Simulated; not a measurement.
# Migration path: K_i in K₂PdCl₄

A K interstitial in K₂PdCl₄ (P4/mmm), in a supercell of 42 atoms with charge +1. A path for a K atom between two relaxed sites was found by the nudged elastic band method with three images, the highest of which climbs to the saddle (PBEsol). Points are images; the line only guides the eye.

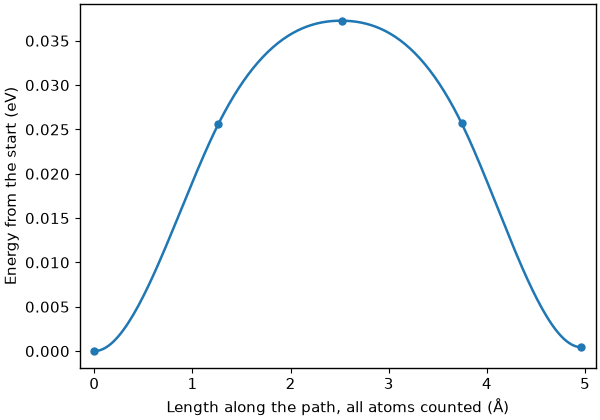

The barrier is 0.04 eV, the same both ways to within 0.01 eV. At the highest image the moving K atom is 2.70 Å from its nearest neighbour, a Pd atom, against 2.89 Å from a Cl atom at the start. With an assumed attempt frequency of 10¹³ per second, that means about 4.2 × 10¹² hops per second at 500 K. No image-charge correction is applied; it largely cancels along a path at fixed charge. Whether K₂PdCl₄ takes this structure at room conditions isn't tested here.

Values given without a source come from calculations.

Measured cost: 4.7 min on 4 threads of Arm Neoverse V2, shared host (nudged elastic band, PBEsol, K13Pd6Cl24, 43 atoms, charge +1, k-mesh 1×1×1, cutoff 420 eV).
